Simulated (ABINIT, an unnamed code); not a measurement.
# BN (P6_3/mmc): elastic constants by linear response

How stiff is BN (P6_3/mmc), and how do its ions respond?

Main program and level: ABINIT 10.8.3; DFT LDA, scalar-relativistic, plane waves, PseudoDojo norm-conserving pseudopotentials.

The database entry behind the starting cell differs from later determinations by our own check (about 0.3 % short, minor phase), so it need not match the best structure at ambient conditions.

## 1. Set-up

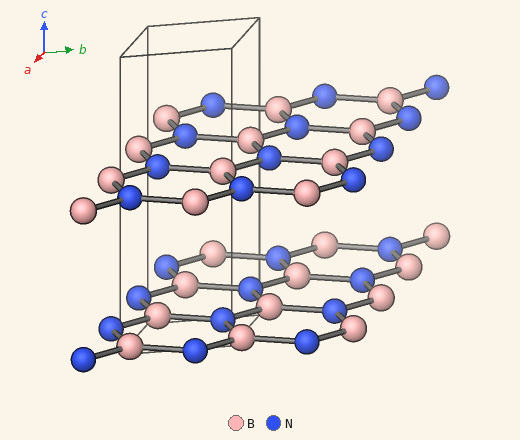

The starting structure, seen slightly off an axis (boron pink, nitrogen blue). 4×3×1 cells are drawn.

Coordinates:

```xyz
4
Lattice="2.4982 0.0000 0.0000 -1.2491 2.1635 0.0000 0.0000 0.0000 6.6357" Properties=species:S:1:pos:R:3 pbc="T T T"
B     0.0000    1.4424    1.6589
B     1.2491    0.7212    4.9768
N     0.0000    1.4424    4.9768
N     1.2491    0.7212    1.6589
```

## 2. A first look

A first run with smearing and empty bands tells whether the crystal has a gap, which decides between fixed occupations and smearing later on.

probe.abi

```
# ground state
tolvrs 1.0d-08
prtden 1
prtwf 1

# basis, mesh and filling
ecut 44.0
ecutsm 3.0
ngkpt 9 9 4
nshiftk 1
shiftk 0.0 0.0 0.0
istwfk *1
occopt 7
tsmear 0.005
nband 14
nstep 100
diemac 9.0
prtebands 0
prtgsr 0
useylm 1

# cell and atoms
acell 4.720989394 4.720989394 12.53965565
rprim 
    1.0 0.0 0.0
    -0.5 0.8660254038 0.0
    0.0 0.0 1.0
ntypat 2
znucl 5 7
natom 4
typat 1 1 2 2
xred 
    1/3 2/3 0.25
    2/3 1/3 0.75
    1/3 2/3 0.75
    2/3 1/3 0.25
pp_dirpath "./pseudo"
pseudos "B.upf, N.upf"
```

Command:

```sh
$ OMP_NUM_THREADS=1 mpirun -n 4 abinit probe.abi > probe.log
```

Numbers of over 12 decimals in the logs are rounded to 6 here.

probe.abo, the main output file:

```text
[banners, grids, parts of the stress and lines that vanish by symmetry left out]
- input  file    -> probe.abi
- output file    -> probe.abo
- root for input  files -> probei
[...]
Symmetries : space group P6_3/m m c (#194); Bravais hP (primitive hexag.)
[...]
mpw =        3405          nfft =       72000          nkpt =          36
[...]
== DATASET  1 ==================================================================
[...]
cutoff_energies: {ecut:  44.0, pawecutdg:  -1.0, }
[...]
ETOT  1  -26.659887136904    -2.666E+01 1.255E-01 9.596E+02
 ETOT  2  -26.708349620743    -4.846E-02 3.696E-02 4.509E+02
 ETOT  3  -26.837745941109    -1.294E-01 1.667E-02 2.321E+01
 ETOT  4  -26.842512974976    -4.767E-03 1.353E-02 1.508E-01
 ETOT  5  -26.842523530215    -1.056E-05 1.453E-03 1.187E-03
 ETOT  6  -26.842523612495    -8.228E-08 3.508E-03 5.286E-05
 ETOT  7  -26.842523621888    -9.393E-09 1.214E-03 8.278E-08
 ETOT  8  -26.842523621897    -9.113E-12 7.301E-04 2.077E-10
 At SCF step    8       vres2   =  2.08E-10 < tolvrs=  1.00E-08 =>converged.
[...]
sigma(1 1)=  1.36722153E-04  sigma(3 2)=  0.00000000E+00
  sigma(2 2)=  1.36722153E-04  sigma(3 1)=  0.00000000E+00
  sigma(3 3)=  1.90326933E-05  sigma(2 1)=  0.00000000E+00
[...]
convergence: {deltae: -9.113E-12, res2:  2.077E-10, residm:  7.301E-04, diffor: null, }
etotal    :  -2.68425236E+01
[...]
sigma(1 1)=  1.36722153E-04  sigma(3 2)=  0.00000000E+00
  sigma(2 2)=  1.36722153E-04  sigma(3 1)=  0.00000000E+00
  sigma(3 3)=  1.90326933E-05  sigma(2 1)=  0.00000000E+00
[...]
- sigma(1 1)=  4.02250461E+00  sigma(3 2)=  0.00000000E+00
- sigma(2 2)=  4.02250461E+00  sigma(3 1)=  0.00000000E+00
- sigma(3 3)=  5.59961170E-01  sigma(2 1)=  0.00000000E+00
[...]
fcart      1.7110683790E-28 -1.6464763153E-28 -0.0000000000E+00
           strten      1.3672215290E-04  1.3672215273E-04  1.9032693333E-05
================================================================================

[key lines of the parts left out:]
pressure_GPa:  -2.8683E+00
```

The job ended after 12 s (4 MPI ranks of Intel Xeon Platinum 8488C (Sapphire Rapids), shared host).

Read from the output:

```
volume per atom   : 8.967 Å³
pressure          : -2.868 GPa
gap on the k-mesh : 4.257 eV
```

A gap of 4.3 eV opens on this mesh, so the crystal is taken as an insulator.

## 3. Relaxing the cell and atoms

The harmonic expansion needs vanishing forces, and a free crystal bears no stress, so cell and atoms are brought to rest. Stress is more sensitive to the basis than forces are: the last 3 Ha under the cutoff are smoothed with ecutsm.

relax.abi

```
# relaxation
ionmov 2
optcell 2
dilatmx 1.08
ntime 40
tolmxf 1.0d-05
tolvrs 1.0d-14
prtwf 0
prtden 0
chksymtnons 0

# basis, mesh and filling
ecut 44.0
ecutsm 3.0
ngkpt 9 9 4
nshiftk 1
shiftk 0.0 0.0 0.0
istwfk *1
occopt 1
nband 8
nstep 100
diemac 9.0
prtebands 0
prtgsr 0
useylm 1

# cell and atoms
acell 4.720989394 4.720989394 12.53965565
rprim 
    1.0 0.0 0.0
    -0.5 0.8660254038 0.0
    0.0 0.0 1.0
ntypat 2
znucl 5 7
natom 4
typat 1 1 2 2
xred 
    1/3 2/3 0.25
    2/3 1/3 0.75
    1/3 2/3 0.75
    2/3 1/3 0.25
pp_dirpath "./pseudo"
pseudos "B.upf, N.upf"
```

Command:

```sh
$ OMP_NUM_THREADS=1 mpirun -n 4 abinit relax.abi > relax.log
```

relax.abo, the main output file:

```text
[banners, grids, parts of the stress and lines that vanish by symmetry left out]
- input  file    -> relax.abi
- output file    -> relax.abo
- root for input  files -> relaxi
[...]
Symmetries : space group P6_3/m m c (#194); Bravais hP (primitive hexag.)
[...]
mpw =        4295          nfft =       92160          nkpt =          36
[...]
== DATASET  1 ==================================================================
[...]
cutoff_energies: {ecut:  44.0, pawecutdg:  -1.0, }
[...]
ETOT  1  -26.656895076417    -2.666E+01 2.351E-01 1.034E+03
 ETOT  2  -26.781975954969    -1.251E-01 8.624E-04 2.585E+02
 ETOT  3  -26.835428752552    -5.345E-02 7.481E-04 4.134E+01
 ETOT  4  -26.842508621428    -7.080E-03 7.478E-05 1.497E-01
 ETOT  5  -26.842522982720    -1.436E-05 2.684E-06 4.514E-03
[...]
At SCF step   13       vres2   =  7.59E-16 < tolvrs=  1.00E-14 =>converged.
[...]
sigma(1 1)=  1.36723689E-04  sigma(3 2)=  0.00000000E+00
  sigma(2 2)=  1.36723688E-04  sigma(3 1)=  0.00000000E+00
  sigma(3 3)=  1.90352129E-05  sigma(2 1)=  0.00000000E+00
[...]
convergence: {deltae: -2.913E-13, res2:  7.590E-16, residm:  1.512E-17, diffor: null, }
etotal    :  -2.68425236E+01
[...]
ETOT  1  -26.841692858632    -2.684E+01 9.381E-05 1.135E+01
[...]
At SCF step   11       vres2   =  2.95E-15 < tolvrs=  1.00E-14 =>converged.
[...]
sigma(1 1)= -1.58515594E-05  sigma(3 2)=  0.00000000E+00
  sigma(2 2)= -1.58515595E-05  sigma(3 1)=  0.00000000E+00
  sigma(3 3)=  1.82137285E-05  sigma(2 1)=  0.00000000E+00
[...]
convergence: {deltae:  2.164E-12, res2:  2.951E-15, residm:  1.060E-17, diffor: null, }
etotal    :  -2.68426471E+01
[...]
ETOT  1  -26.842647138287    -2.684E+01 8.347E-07 5.470E-02
[...]
At SCF step   10       vres2   =  7.40E-17 < tolvrs=  1.00E-14 =>converged.
[...]
sigma(1 1)= -1.09083001E-06  sigma(3 2)=  0.00000000E+00
  sigma(2 2)= -1.09083018E-06  sigma(3 1)=  0.00000000E+00
  sigma(3 3)=  1.78994695E-05  sigma(2 1)=  0.00000000E+00
[...]
convergence: {deltae: -9.450E-13, res2:  7.396E-17, residm:  5.633E-19, diffor: null, }
etotal    :  -2.68426508E+01
[...]
ETOT  1  -26.842654184585    -2.684E+01 1.327E-04 1.304E-02
[...]
At SCF step   10       vres2   =  1.72E-16 < tolvrs=  1.00E-14 =>converged.
[...]
sigma(1 1)=  1.07153163E-05  sigma(3 2)=  0.00000000E+00
  sigma(2 2)=  1.07153162E-05  sigma(3 1)=  0.00000000E+00
  sigma(3 3)=  1.69264461E-05  sigma(2 1)=  0.00000000E+00
[...]
convergence: {deltae: -1.400E-12, res2:  1.719E-16, residm:  4.060E-19, diffor: null, }
etotal    :  -2.68426559E+01
[...]
ETOT  1  -26.842606687941    -2.684E+01 3.779E-04 3.797E-01
[...]
sigma(1 1)=  2.93254682E-05  sigma(3 2)=  0.00000000E+00
  sigma(2 2)=  2.93254680E-05  sigma(3 1)=  0.00000000E+00
[...]
convergence: {deltae:  2.807E-13, res2:  1.397E-15, residm:  4.352E-18, diffor: null, }
etotal    :  -2.68426694E+01
[...]
ETOT  1  -26.842428183976    -2.684E+01 4.399E-03 1.780E+00
[...]
convergence: {deltae: -4.619E-13, res2:  1.389E-16, residm:  1.156E-17, diffor: null, }
etotal    :  -2.68426852E+01
[...]
ETOT  1  -26.842423389064    -2.684E+01 1.082E-03 2.088E+00
[...]
convergence: {deltae:  1.190E-12, res2:  1.241E-16, residm:  2.423E-18, diffor: null, }
etotal    :  -2.68426957E+01
[...]
ETOT  1  -26.842668961205    -2.684E+01 1.372E+00 2.822E-01
[...]
convergence: {deltae: -1.783E-12, res2:  3.866E-15, residm:  5.253E-18, diffor: null, }
etotal    :  -2.68426985E+01
[...]
ETOT  1  -26.842698484129    -2.684E+01 2.116E-09 2.399E-03
[...]
At SCF step    9       vres2   =  1.98E-15 < tolvrs=  1.00E-14 =>converged.
[...]
sigma(2 2)=  1.07178915E-07  sigma(3 1)=  0.00000000E+00
  sigma(3 3)= -9.00941067E-08  sigma(2 1)=  0.00000000E+00
[...]
convergence: {deltae:  2.807E-13, res2:  1.981E-15, residm:  2.294E-19, diffor: null, }
etotal    :  -2.68426988E+01
[...]
ETOT  1  -26.842698731662    -2.684E+01 4.535E-11 2.011E-04
[...]
ETOT  8  -26.842698761648    -4.015E-13 3.713E-18 1.120E-14
 ETOT  9  -26.842698761647     1.229E-12 2.774E-19 1.850E-17
 At SCF step    9       vres2   =  1.85E-17 < tolvrs=  1.00E-14 =>converged.
[...]
sigma(1 1)= -7.45693100E-09  sigma(3 2)=  0.00000000E+00
  sigma(2 2)= -7.45710813E-09  sigma(3 1)=  0.00000000E+00
  sigma(3 3)= -3.91414487E-09  sigma(2 1)=  0.00000000E+00
[...]
convergence: {deltae:  1.229E-12, res2:  1.850E-17, residm:  2.774E-19, diffor: null, }
etotal    :  -2.68426988E+01
[...]
At Broyd/MD step  10, gradients are converged :
[...]
sigma(1 1)= -7.45693100E-09  sigma(3 2)=  0.00000000E+00
  sigma(2 2)= -7.45710813E-09  sigma(3 1)=  0.00000000E+00
  sigma(3 3)= -3.91414487E-09  sigma(2 1)=  0.00000000E+00
[...]
- sigma(1 1)= -2.19390484E-04  sigma(3 2)=  0.00000000E+00
- sigma(2 2)= -2.19395696E-04  sigma(3 1)=  0.00000000E+00
- sigma(3 3)= -1.15158118E-04  sigma(2 1)=  0.00000000E+00
[...]
fcart      5.7244006622E-28  8.5929590844E-28 -0.0000000000E+00
           strten     -7.4569309963E-09 -7.4571081350E-09 -3.9141448667E-09
================================================================================

[key lines of the parts left out:]
pressure_GPa:   1.8465E-04
Total energy (etotal) [Ha]= -2.68426987616468E+01
```

Elapsed: 77 s, on 4 MPI ranks; 5.1 min of CPU time.

Step by step:

| step | energy less that of the first step (eV) | largest force (eV/Å) | volume (Å³) |
| --- | --- | --- | --- |
| 1 | 0.0000 | 0.0000 | 35.87 |
| 2 | -0.0034 | 0.0000 | 35.55 |
| 3 | -0.0035 | 0.0000 | 35.56 |
| 4 | -0.0036 | 0.0000 | 35.54 |
| 5 | -0.0040 | 0.0000 | 35.39 |
| 6 | -0.0044 | 0.0000 | 35.12 |
| 7 | -0.0047 | 0.0000 | 34.87 |
| 8 | -0.0048 | 0.0000 | 34.80 |
| 9 | -0.0048 | 0.0000 | 34.81 |
| 10 | -0.0048 | 0.0000 | 34.81 |

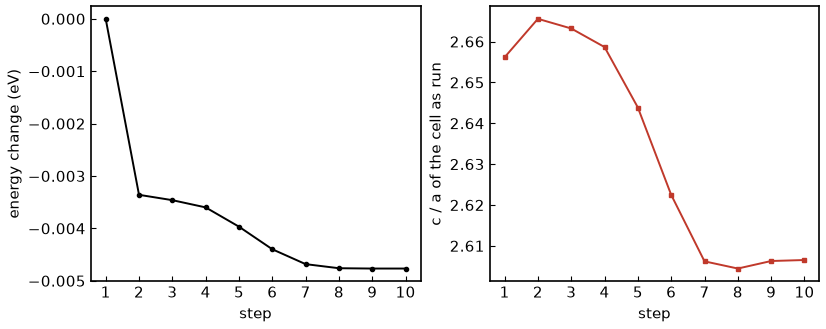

Energy and cell shape along the relaxation.

| conventional cell, symmetrised | before | after | change |
| --- | --- | --- | --- |
| a (Å) | 2.498 | 2.489 | -0.4 % |
| b (Å) | 2.498 | 2.489 | -0.4 % |
| c (Å) | 6.636 | 6.488 | -2.2 % |
| volume (Å³/atom) | 8.97 | 8.70 | -2.9 % |

The relaxed structure:

```xyz
4
Lattice="2.4891 0.0000 0.0000 -1.2446 2.1557 0.0000 0.0000 0.0000 6.4880" Properties=species:S:1:pos:R:3 pbc="T T T"
B     0.0000    1.4371    1.6220
B     1.2446    0.7186    4.8660
N     0.0000    1.4371    4.8660
N     1.2446    0.7186    1.6220
```

Read from the output:

- volume per atom: 8.703 Å³
- pressure: 1.85e-4 GPa

The volume changes by -2.9 % in this run and stands -2.9 % from the first cell.

## 4. Self-consistent run for the response

The response is built on these wavefunctions, so the potential is converged far more tightly than an energy would need. The mesh is shifted off Γ, since shifted meshes converge sums over the zone faster. ecutsm smooths the kinetic energy at the cutoff, which the strain response needs since the basis changes with the cell.

gs.abi

```
# ground state
tolvrs 1.0d-16
prtden 1
prtwf 1

# basis, mesh and filling
ecut 44.0
ecutsm 3.0
ngkpt 9 9 4
nshiftk 1
shiftk 0.0 0.0 0.5
istwfk *1
occopt 1
nband 8
nstep 100
diemac 9.0
prtebands 0
prtgsr 0
useylm 1

# cell and atoms
acell 4.703802864 4.703802864 12.26062513
rprim 
    1.0 0.0 0.0
    -0.5 0.8660254038 0.0
    0.0 0.0 1.0
ntypat 2
znucl 5 7
natom 4
typat 1 1 2 2
xred 
    1/3 2/3 0.25
    2/3 1/3 0.75
    1/3 2/3 0.75
    2/3 1/3 0.25
pp_dirpath "./pseudo"
pseudos "B.upf, N.upf"
```

Command:

```sh
$ OMP_NUM_THREADS=1 mpirun -n 4 abinit gs.abi > gs.log
```

gs.abo, the main output file:

```text
[banners, grids, parts of the stress and lines that vanish by symmetry left out]
- input  file    -> gs.abi
- output file    -> gs.abo
- root for input  files -> gsi
[...]
Symmetries : space group P6_3/m m c (#194); Bravais hP (primitive hexag.)
[...]
mpw =        3294          nfft =       67500          nkpt =          24
[...]
== DATASET  1 ==================================================================
[...]
cutoff_energies: {ecut:  44.0, pawecutdg:  -1.0, }
[...]
ETOT  1  -26.665961872181    -2.667E+01 2.853E-01 7.790E+02
 ETOT  2  -26.784668779378    -1.187E-01 1.505E-03 1.870E+02
 ETOT  3  -26.835742845639    -5.107E-02 1.294E-03 2.922E+01
 ETOT  4  -26.842683523430    -6.941E-03 7.225E-05 1.225E-01
 ETOT  5  -26.842698009446    -1.449E-05 3.716E-06 4.071E-03
[...]
ETOT 13  -26.842698859622     1.350E-13 2.861E-17 2.721E-15
 ETOT 14  -26.842698859623    -2.132E-13 1.063E-18 9.764E-17
 At SCF step   14       vres2   =  9.76E-17 < tolvrs=  1.00E-16 =>converged.
[...]
sigma(1 1)= -9.34090161E-09  sigma(3 2)=  0.00000000E+00
  sigma(2 2)= -9.34107875E-09  sigma(3 1)=  0.00000000E+00
  sigma(3 3)=  6.21262331E-09  sigma(2 1)=  0.00000000E+00
[...]
convergence: {deltae: -2.132E-13, res2:  9.764E-17, residm:  1.063E-18, diffor: null, }
etotal    :  -2.68426989E+01
[...]
sigma(1 1)= -9.34090161E-09  sigma(3 2)=  0.00000000E+00
  sigma(2 2)= -9.34107875E-09  sigma(3 1)=  0.00000000E+00
  sigma(3 3)=  6.21262331E-09  sigma(2 1)=  0.00000000E+00
[...]
- sigma(1 1)= -2.74818814E-04  sigma(3 2)=  0.00000000E+00
- sigma(2 2)= -2.74824025E-04  sigma(3 1)=  0.00000000E+00
- sigma(3 3)=  1.82781688E-04  sigma(2 1)=  0.00000000E+00
[...]
fcart      4.5795205301E-28  2.6439874108E-28  1.4055506343E-27
           strten     -9.3409016147E-09 -9.3410787490E-09  6.2126233125E-09
================================================================================

[key lines of the parts left out:]
pressure_GPa:   1.2229E-04
```

Elapsed: 7.7 s, on 4 MPI ranks.

Read from the output:

```yaml
pressure: 1.22e-4 GPa
```

The cell stands at 1.2e-4 GPa, close enough for phonons.

## 5. The gap at rest

Empty bands on the ground state's density check that the gap assumed so far is there in this cell.

gap.abi

```
# empty bands on the ground state's density
iscf -2
getden_filepath "gso_DEN"
tolwfr 1.0d-12
nbdbuf 2
prtwf 0

# basis, mesh and filling
ecut 44.0
ecutsm 3.0
ngkpt 9 9 4
nshiftk 1
shiftk 0.0 0.0 0.0
istwfk *1
occopt 1
nband 12
nstep 100
diemac 9.0
prtebands 0
prtgsr 0
useylm 1

# cell and atoms
acell 4.703802864 4.703802864 12.26062513
rprim 
    1.0 0.0 0.0
    -0.5 0.8660254038 0.0
    0.0 0.0 1.0
ntypat 2
znucl 5 7
natom 4
typat 1 1 2 2
xred 
    1/3 2/3 0.25
    2/3 1/3 0.75
    1/3 2/3 0.75
    2/3 1/3 0.25
pp_dirpath "./pseudo"
pseudos "B.upf, N.upf"
```

Command:

```sh
$ OMP_NUM_THREADS=1 mpirun -n 4 abinit gap.abi > gap.log
```

gap.abo, the main output file:

```text
[banners, grids, parts of the stress and lines that vanish by symmetry left out]
- input  file    -> gap.abi
- output file    -> gap.abo
- root for input  files -> gapi
[...]
Symmetries : space group P6_3/m m c (#194); Bravais hP (primitive hexag.)
[...]
mpw =        3302          nfft =       67500          nkpt =          36
[...]
== DATASET  1 ==================================================================
[...]
cutoff_energies: {ecut:  44.0, pawecutdg:  -1.0, }
[...]
-outvars: echo values of variables after computation
            acell      4.7038028640E+00  4.7038028640E+00  1.2260625130E+01 Bohr
================================================================================
```

Elapsed: 8.5 s, on 4 MPI ranks.

Numbers from this step:

| Property | Result |
| --- | --- |
| gap on the k-mesh | 4.252 eV |

In this cell the gap on the mesh is 4.3 eV, indirect (smallest direct 4.5 eV), so fixed occupations hold.

(Part 1 of 4 ends here.)

[Host names and launcher messages were left out of these logs when they were recorded.]

[Logs are printed without paths, hosts, clocks, repeated set-up lines and the standing remarks that a program may print on its own settings, such as how far it seeks lower states.]

[Hosts, paths, dates, database ids (printed as entryN), source tags and the programs' standing remarks are cut or masked in the printed files.]
